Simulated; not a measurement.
System: ZrNi.

Input file:

```
crystal:
  lattice:
    - [1.634, -4.9685, 0.0]
    - [1.634, 4.9685, 0.0]
    - [0.0, 0.0, 4.101]
  atoms:
    - { symbol: Zr, position: [0.3609, 0.6391, 0.75] }
    - { symbol: Zr, position: [0.6391, 0.3609, 0.25] }
    - { symbol: Ni, position: [0.0817, 0.9183, 0.75], spin: 1.0 }
    - { symbol: Ni, position: [0.9183, 0.0817, 0.25], spin: -1.0 }
hamiltonian:
  xc: pbesol
  pseudopotentials: { kind: paw }
magnetization:
  spin_polarized: true
kpoints:
  mp_grid: { grid: [9, 9, 7] }
scf:
  occupations: { method: fermi_dirac, width: 0.05 }
output:
  forces: true
  stress: true
  eigenvalues: true
  write_density: true
  write_potential: true
  elf: true
  volumetric_format: npy
```

Launched as:

```sh
dft run input.yaml --threads 2 --pin off --max-ram 5632MiB --backend cpu --events-out ev --progress --plain --runs-dir out
```

Below, planes, directions and counts refer to the conventional cell (a = 3.27 Å, b = 9.94 Å, c = 4.10 Å, α = 90.00°, β = 90.00°, γ = 90.00°).

Space group Cmcm; computed pressure about −4 GPa in this cell; the program warned that a starting moment wasn't kept; spin-polarised, but the moments vanished.

The calculation used Kohn-Sham DFT of a periodic cell, PBEsol, built-in PAW.

**What will maps of the valence pseudo-density and electron localisation function show?**

Zr–Ni (2.68 Å): ρ is about 0.29 e/Å³ halfway; the ELF is about 0.25 at the midpoint; no shared electron pair shows on this line.

**Does the calculation make it a metal, or give it a gap?**

It is metallic or semimetallic at this level of theory: no gap opens.

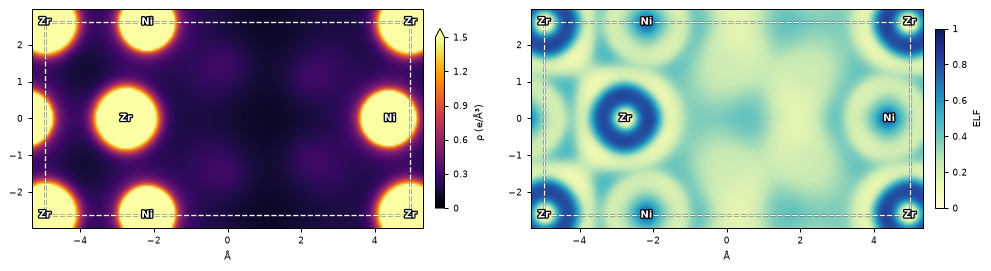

Computed valence pseudo-density and electron localisation function on the (101) plane of the conventional cell, in this order. 

The density is the valence pseudo-density of a PAW calculation; it isn't the true density close to the nuclei.
